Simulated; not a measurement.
**Geometry relaxation of Ba2YCu4O8 (part 1 of 2)**

System: Ba2YCu4O8 (Cmmm, 15 atoms in the cell).
Method: DFT, PBE, plane-wave PAW, default files, scalar-relativistic, no spin polarisation.

The structure derives from a Materials Project entry. It belongs to a series of runs on one base structure; here: ions relaxed at fixed cell.

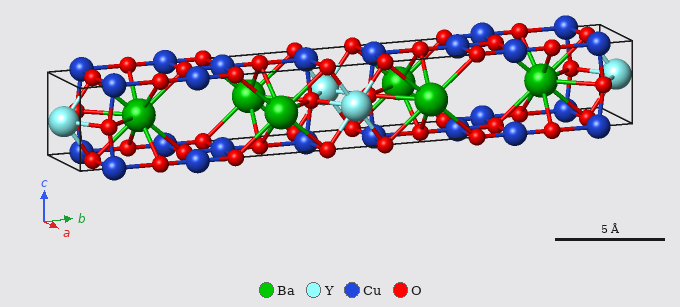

Figure 1. The starting structure (ball-and-stick view of the cell 2 times as large as that of the calculation, set on its symmetry axes, seen slightly off an axis).

### Input file
```yaml
crystal:
  lattice:
    - [1.949802, -13.751889, 0.0]
    - [1.949802, 13.751889, 0.0]
    - [0.0, 0.0, 3.889922]
  atoms:
    - { symbol: Ba, position: [0.36427, 0.63573, 0.5] }
    - { symbol: Ba, position: [0.63573, 0.36427, 0.5] }
    - { symbol: "Y", position: [0.5, 0.5, 0.5] }
    - { symbol: Cu, position: [0.06155, 0.93845, 0.0] }
    - { symbol: Cu, position: [0.93845, 0.06155, 0.0] }
    - { symbol: Cu, position: [0.212652, 0.787348, 0.0] }
    - { symbol: Cu, position: [0.787348, 0.212652, 0.0] }
    - { symbol: O, position: [0.145409, 0.854591, 0.0] }
    - { symbol: O, position: [0.854591, 0.145409, 0.0] }
    - { symbol: O, position: [0.552094, 0.447906, 0.0] }
    - { symbol: O, position: [0.447906, 0.552094, 0.0] }
    - { symbol: O, position: [0.052278, 0.947722, 0.5] }
    - { symbol: O, position: [0.947722, 0.052278, 0.5] }
    - { symbol: O, position: [0.718481, 0.281519, 0.0] }
    - { symbol: O, position: [0.281519, 0.718481, 0.0] }
kpoints:
  mp_grid: { grid: [12, 12, 12] }
scf:
  occupations: { method: fermi_dirac, width: 0.05 }
hamiltonian:
  xc: pbe
  pseudopotentials: { kind: paw }
output:
  forces: true
  stress: true
  populations: true
  efg:
    quadrupole_moments_barn: { Ba: 0.236, Cu: -0.22, O: -0.02558 }
    contact_densities: true
relax:
  f_tol: 0.02
  max_steps: 60
```

Run on 4 threads of AMD EPYC (Zen 4), 64 GiB of memory available, shared host.

Launch command:
```bash
dft run input.yaml --threads 4 --pin off --max-ram 10240MiB --backend cpu --events-out ev --progress --plain --runs-dir out
```

### What the program printed
```
Warning: output.stress: scf.convergence.dr2_threshold = 1e-7 eV (the SCF's general default) is looser than the 1.5e-9 eV advised for a printed stress (1e-10 eV for each atom of the cell: 15). What an SCF threshold leaves in a stress goes as its square root, and in the free energy as the threshold itself, and one threshold admits the most on a small cell: of the crystals measured, under no hybrid functional and no lock of the moments, on runs that ended without the residual-converged pass, on stresses that held no estimate of that error, the worst erred by over 100 MPa in a component at 1e-7 eV an atom and by under 5 at 1e-10. Every solve of this run answers to scf.convergence.dr2_threshold, and the tensor of one is reported: a single SCF on the reported geometry and on this run's grids (its basis.xc_grid and basis.ecutrho_ratio typed), with scf.convergence.dr2_threshold at 1.5e-9 eV or tighter, prints it and tightens no other solve. Else set scf.convergence.dr2_threshold to 1.5e-9 eV or tighter. The threshold is an SCF's pass mark: one that does not reach it within its budget of iterations ends unconverged, or closes short of it on a stop that the run arms, and scf.convergence.dr2_threshold's page says what that costs each kind of run
basis.fft_grid_basis auto: the FFT boxes are laid along the combinations [[1, 1, 0], [0, 1, 0], [0, 0, 1]] of the cell's own vectors, 3.900, 13.889 and 3.890 Å long. The dense box has 27×96×27 points. Along the cell's own vectors, as sized, it would have 96×96×27, 3.56 times as many. Of the 8 symmetry operations that the crystal satisfies within crystal.symmetry.tolerance (time reversal apart; of a slab, those that keep its plane) the dense box along the cell's own vectors carries 8, and the one as laid loses 4 of those. basis.fft_grid_basis: typed keeps the cell's own vectors: state it where this run's energies or levels are differenced outside the engine with another run's, or held beside a run that keeps those vectors.
Y, Ba: output.efg is read without spin–orbit coupling, which moves field gradients at and beside such atoms by some per cent and up to a factor of two; PAW files take it under magnetization.noncollinear and magnetization.spin_orbit
Engine: dft, x86_64-unknown-linux-gnu
Pseudopotentials: kind: paw
Pseudopotential: Ba, paw, valence charge 10, recommended cutoff 420 eV (normal), Ba.paw
Pseudopotential: Y, paw, valence charge 11, recommended cutoff 420 eV (normal), Y.paw
Pseudopotential: Cu, paw, valence charge 19, recommended cutoff 420 eV (normal), Cu.paw
Pseudopotential: O, paw, valence charge 6, recommended cutoff 420 eV (normal), O.paw
Functional definition: PBE
  parameter kappa = 0.804
  parameter beta = 0.06672455060314922
  exchange = pbe_x(kappa = kappa, mu = beta*pi^2/3)
  correlation = pbe_c(beta = beta)
Crystal: 15 atoms, lattice volume = 208.605 Å³
Basis set: ecut = 420 eV, 4099 PW (Γ), FFT grids on a1+a2, a2, a3, exchange–correlation on 54×192×54 points (8 copies of the dense FFT grid, shifted against one another)
Bands: 93, of which v1, the nominal top of the filled ones, is band 78 counted from 1 (77 counted from 0)
Symmetry: 8 space group operations
Space group: Cmmm (ITA 65), of the structure as read, at distance tolerance 5.9e-5 Å
k-points: 301 of 1728
Non-local potential: Ba, projectors of the file, l = 0: 3, l = 1: 2, l = 2: 2, l = 3: 2
Non-local potential: Y, projectors of the file, l = 0: 3, l = 1: 2, l = 2: 2, l = 3: 1
Non-local potential: Cu, projectors of the file, l = 0: 3, l = 1: 2, l = 2: 3, l = 3: 1
Non-local potential: O, projectors of the file, l = 0: 2, l = 1: 2, l = 2: 1
PAW form: soft (Blöchl's): semilocal exchange-correlation on the pseudo side does not see the compensation charge
PAW one-centre angular grid: Ba, 194 points (default); XC on 64 Gauss nodes
PAW one-centre angular grid: Y, 590 points (default); XC on 64 Gauss nodes
PAW one-centre angular grid: Cu, 590 points (default); XC on 64 Gauss nodes
PAW one-centre angular grid: O, 110 points (default); XC on 64 Gauss nodes
Initial density: superposition of atomic densities (neutral atoms: chi_scale 0, normalization atom), corrected by the library's trained network
Initial wavefunctions: pseudopotential atomic-orbital guess
Functional: x = pbe(κ = 0.804, μ = 0.2195149727645171), c = pbe(β = 0.06672455060314922)
SCF iter   1: F=—  HF=-46793.224364 eV  |F-HF|=—  |Δ(HF+E_count)|=         —  Δρ=2.60e-3  dr2=1.03e-2  ethr=1.77e-3  ⟨swp⟩=5.3  Hψ=115246  notcnv=0  defer=998
preconditioner: auto → LDOS  [metal: Δε(μ)=0.013 eV  Ē_g=12.115 eV  σ=0.050 eV  W_gap=0.06  n_scr=68 (ndim 8)  ℏωp=28.3 eV  f_vac=0.059  D(μ)=3.49/eV (n_scr^D=16)  β→1.0]
SCF iter   2: F=—  HF=-46793.226738 eV  |F-HF|=—  |Δ(HF+E_count)|=   2.37e-3  Δρ=1.37e-3  dr2=2.73e-3  ethr=6.65e-6  ⟨swp⟩=2.6  Hψ=57532  notcnv=0  defer=2334
SCF iter   3: F=—  HF=-46793.226727 eV  |F-HF|=—  |Δ(HF+E_count)|=   1.16e-5  Δρ=1.25e-3  dr2=2.51e-3  ethr=1.76e-6  ⟨swp⟩=2.1  Hψ=49525  notcnv=0  defer=2334
SCF iter   4: F=—  HF=-46793.226292 eV  |F-HF|=—  |Δ(HF+E_count)|=   4.35e-4  Δρ=4.23e-4  dr2=3.66e-4  ethr=1.62e-6  ⟨swp⟩=2.0  Hψ=41669  notcnv=0  defer=2334
SCF iter   5: F=—  HF=-46793.226246 eV  |F-HF|=—  |Δ(HF+E_count)|=   4.62e-5  Δρ=1.39e-4  dr2=3.04e-5  ethr=2.36e-7  ⟨swp⟩=2.0  Hψ=45397  notcnv=0  defer=2334
SCF iter   6: F=-46793.226240 eV  HF=-46793.226244 eV  |F-HF|=3.49e-6  |Δ(HF+E_count)|=   1.75e-6  Δρ=4.92e-5  dr2=4.49e-6  ethr=6.45e-9  ⟨swp⟩=5.8  Hψ=103452  notcnv=0
SCF 1 converged in 6 iterations: F = -46793.226240 eV  dr2 = 4.49e-6
  greatest PAW one-centre occupation: 1.000 electrons in one spin orbital (limit 2), on the Cu atom at site 4 (counted from 0), in its partial waves of l = 0
relax step   1: F+E_penalty+E_count = -46793.22624045 eV  Δ(F+E_penalty+E_count) = +0.000e0 eV  max|allowed force component| = 3.339e-2 eV/Å  Δτ_max = 0.0000 Å  (6 SCF iters, dr2 threshold 1.00e-5 eV, accepted)
Initial density: handed on by an earlier stage of this run
Initial wavefunctions: those handed on with the density
iter 1 solved again at ethr=1.24e-4 eV; its pass at ethr=3.10e-3 eV (dr2=1.92e-1 eV) is discarded
SCF iter   1: F=—  HF=-46793.235419 eV  |F-HF|=—  |Δ(HF+E_count)|=         —  Δρ=5.22e-3  dr2=1.92e-1  ethr=1.24e-4  ⟨swp⟩=1.1  Hψ=71475  notcnv=0  defer=2449
preconditioner: auto → LDOS  [metal: Δε(μ)=0.036 eV  Ē_g=12.108 eV  σ=0.050 eV  W_gap=0.17  n_scr=68 (ndim 8)  ℏωp=28.3 eV  f_vac=0.058  D(μ)=2.99/eV (n_scr^D=6)  β→1.0]
SCF iter   2: F=—  HF=-46793.229128 eV  |F-HF|=—  |Δ(HF+E_count)|=   6.29e-3  Δρ=3.27e-3  dr2=8.39e-2  ethr=1.24e-4  ⟨swp⟩=2.3  Hψ=42097  notcnv=0  defer=2449
SCF iter   3: F=—  HF=-46793.225492 eV  |F-HF|=—  |Δ(HF+E_count)|=   3.64e-3  Δρ=3.15e-4  dr2=4.13e-4  ethr=5.41e-5  ⟨swp⟩=2.0  Hψ=33740  notcnv=0  defer=2449
SCF iter   4: F=—  HF=-46793.225556 eV  |F-HF|=—  |Δ(HF+E_count)|=   6.41e-5  Δρ=3.43e-4  dr2=2.19e-4  ethr=2.66e-7  ⟨swp⟩=2.0  Hψ=49155  notcnv=0  defer=2449
SCF iter   5: F=—  HF=-46793.225542 eV  |F-HF|=—  |Δ(HF+E_count)|=   1.43e-5  Δρ=1.20e-4  dr2=3.83e-5  ethr=1.42e-7  ⟨swp⟩=2.0  Hψ=36324  notcnv=0  defer=2449
SCF iter   6: F=—  HF=-46793.225742 eV  |F-HF|=—  |Δ(HF+E_count)|=   2.00e-4  Δρ=3.02e-5  dr2=1.62e-6  ethr=2.47e-8  ⟨swp⟩=2.2  Hψ=42209  notcnv=0  defer=2449
SCF iter   7: F=—  HF=-46793.225742 eV  |F-HF|=—  |Δ(HF+E_count)|=   2.07e-7  Δρ=2.55e-5  dr2=1.37e-6  ethr=1.04e-9  ⟨swp⟩=2.0  Hψ=47179  notcnv=0  defer=2449
SCF iter   8: F=-46793.225742 eV  HF=-46793.225742 eV  |F-HF|=3.97e-8  |Δ(HF+E_count)|=   8.14e-8  Δρ=6.76e-6  dr2=6.16e-8  ethr=6.45e-11  ⟨swp⟩=4.6  Hψ=112652  notcnv=0
SCF 2 converged in 8 iterations: F = -46793.225742 eV  dr2 = 6.16e-8
relax step   2: F+E_penalty+E_count = -46793.22574168 eV  Δ(F+E_penalty+E_count) = +4.988e-4 eV  max|allowed force component| = 6.142e-2 eV/Å  Δτ_max = 0.0152 Å  (8 SCF iters, rejected (line search))
SCF iter   1: F=—  HF=-46793.233748 eV  |F-HF|=—  |Δ(HF+E_count)|=         —  Δρ=5.21e-3  dr2=1.85e-1  ethr=6.69e-4  ⟨swp⟩=3.7  Hψ=38225  notcnv=0  defer=2387
preconditioner: auto → LDOS  [metal: Δε(μ)=0.002 eV  Ē_g=12.106 eV  σ=0.050 eV  W_gap=0.01  n_scr=68 (ndim 8)  ℏωp=28.3 eV  f_vac=0.060  D(μ)=4.01/eV (n_scr^D=26)  β→1.0]
SCF iter   2: F=—  HF=-46793.225893 eV  |F-HF|=—  |Δ(HF+E_count)|=   7.85e-3  Δρ=1.16e-3  dr2=3.12e-3  ethr=1.19e-4  ⟨swp⟩=2.1  Hψ=33628  notcnv=0  defer=2445
SCF iter   3: F=—  HF=-46793.226776 eV  |F-HF|=—  |Δ(HF+E_count)|=   8.83e-4  Δρ=7.28e-4  dr2=1.39e-3  ethr=2.02e-6  ⟨swp⟩=2.0  Hψ=45040  notcnv=0  defer=2445
SCF iter   4: F=—  HF=-46793.226469 eV  |F-HF|=—  |Δ(HF+E_count)|=   3.07e-4  Δρ=4.33e-4  dr2=5.51e-4  ethr=8.95e-7  ⟨swp⟩=2.0  Hψ=48458  notcnv=0  defer=2445
SCF iter   5: F=—  HF=-46793.226448 eV  |F-HF|=—  |Δ(HF+E_count)|=   2.12e-5  Δρ=9.94e-5  dr2=2.28e-5  ethr=3.55e-7  ⟨swp⟩=1.5  Hψ=27315  notcnv=0  defer=2445
SCF iter   6: F=—  HF=-46793.226656 eV  |F-HF|=—  |Δ(HF+E_count)|=   2.09e-4  Δρ=3.15e-5  dr2=1.41e-6  ethr=1.47e-8  ⟨swp⟩=2.0  Hψ=47664  notcnv=0  defer=2445
SCF iter   7: F=—  HF=-46793.226658 eV  |F-HF|=—  |Δ(HF+E_count)|=   1.31e-6  Δρ=2.08e-5  dr2=7.69e-7  ethr=9.08e-10  ⟨swp⟩=2.0  Hψ=45479  notcnv=0  defer=2445
SCF iter   8: F=-46793.226658 eV  HF=-46793.226658 eV  |F-HF|=5.47e-9  |Δ(HF+E_count)|=   8.83e-8  Δρ=4.83e-6  dr2=3.29e-8  ethr=6.45e-11  ⟨swp⟩=4.5  Hψ=114873  notcnv=0
SCF 3 converged in 8 iterations: F = -46793.226658 eV  dr2 = 3.29e-8
relax step   3: F+E_penalty+E_count = -46793.22665771 eV  Δ(F+E_penalty+E_count) = -4.173e-4 eV  max|allowed force component| = 1.616e-2 eV/Å  Δτ_max = 0.0047 Å  (8 SCF iters, accepted)
```

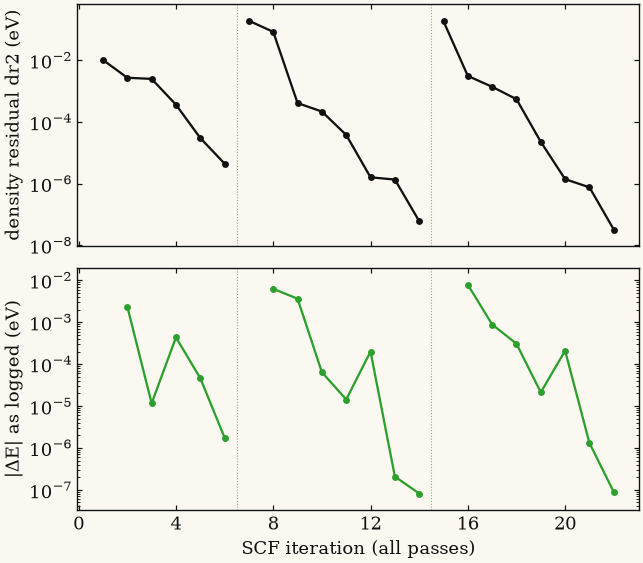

Figure 2. Convergence of the self-consistent field: density residual dr2 and size of the energy change against the SCF iteration. The dotted lines part the SCF passes of the relaxation: geometry steps, rejected trials and re-solves on a re-selected basis. The passes take 6, 8 and 8 iterations.

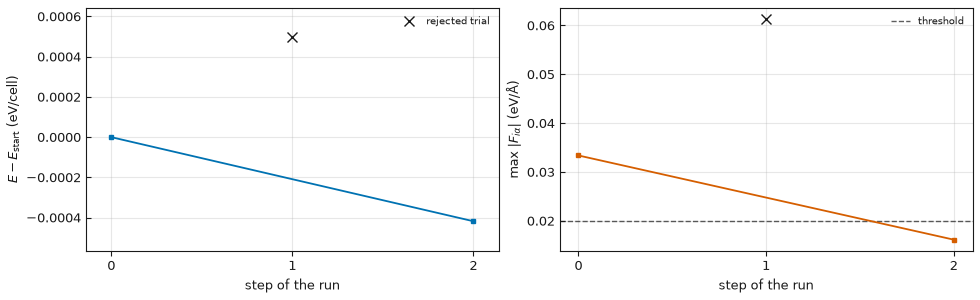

Figure 3. Progress of the relaxation, step by step (the first geometry is step 0 here and step 1 in the log). Over 2 geometry steps the energy falls by 0.4 meV per cell of the calculation. Largest force component: 0.033 eV/Å at the start, 0.016 eV/Å at the end. The line search rejected the trial step at point 1 (counted from 0) and went back. The largest moves, 0.005 Å, are those of O10, O11, O12 and O13. By element the largest moves are O 0.005 Å, Cu 0.003 Å, Ba 0.002 Å. Y stays in place. The cell stays as it was. Among the contacts that change: Ba1–O11 3.012 → 3.018 Å, Cu4–O8 2.306 → 2.311 Å. The space group stays Cmmm (No. 65). (Atoms are counted from 1 in the order of the input.)

```
NSCF: frozen V_eff on 301 k-points
the band table was solved once a step of the walk had ended and its energy, with any forces and stress, was formed, with the checks that follow a solve (128112 applications of the Hamiltonian). They found nothing against the state; the energy, forces and stress were not computed again (output.eigenvalues in the input reference)
SCF converged after 8 iterations
Free energy (F): -46793.226658 eV
Harris-Foulkes:  -46793.226658 eV  (|F-HF|=5.47e-9)
Internal energy: -46793.196676 eV  (E = F + TS)
E sigma→0 (E₀):  -46793.211667 eV
Entropy (-TS):   -0.029981 eV (-1.999 meV/atom)
Fermi energy:    9.833188 eV
--- Per-component energies (eV) ---
  E_band       = -2005.233648
  E_kinetic    = 3227.416265
  E_local      = -26976.907467  (includes V_loc(G=0)·N_el)
  E_nonlocal   = 2097.657099
  E_hartree    = 11758.253453
  E_xc         = -1458.886773
  E_vxc        = -1686.877521  (∫ρ·V_xc dr)
  E_paw        = -21174.310556  (= ΣΔE_a)
  E_vpaw       = -2183.043725  (= ΣTr[D̂ρ^β])
  E_aug_tail   = 0.020896  (compensation charges beyond the density's cutoff)
  E_ewald      = -14266.439592
  E_smearing   = -0.029981  (= −TS)
  E_closure    = -0.000000  (closes the sum)
  Σ components = -46793.226658   (vs F -46793.226658, Δ=0.00e0)
--- Forces (eV/Å), atoms counted from 1 ---
  atom   1  Ba     0.00000000     0.00334720     0.00000000
  atom   2  Ba     0.00000000    -0.00334720     0.00000000
  atom   3  Y      0.00000000     0.00000000     0.00000000
  atom   4  Cu     0.00000000     0.00752275     0.00000000
  atom   5  Cu     0.00000000    -0.00752275     0.00000000
  atom   6  Cu     0.00000000    -0.00604788     0.00000000
  atom   7  Cu     0.00000000     0.00604788     0.00000000
  atom   8  O      0.00000000    -0.01615527     0.00000000
  atom   9  O      0.00000000     0.01615527     0.00000000
  atom  10  O      0.00000000    -0.00512117     0.00000000
  atom  11  O      0.00000000     0.00512117     0.00000000
  atom  12  O      0.00000000    -0.00608375     0.00000000
  atom  13  O      0.00000000     0.00608375     0.00000000
  atom  14  O      0.00000000    -0.00196880     0.00000000
  atom  15  O      0.00000000     0.00196880     0.00000000
  max |Σ_I F_I| component: 1.30e-18 eV/Å
--- Stress (GPa, compression-positive) ---
       -0.868916       0.000000       0.000000
        0.000000      -0.391018       0.000000
        0.000000       0.000000      -0.853825
  P = ⅓ Tr σ = -0.7046 GPa (-7.046 kbar)
```
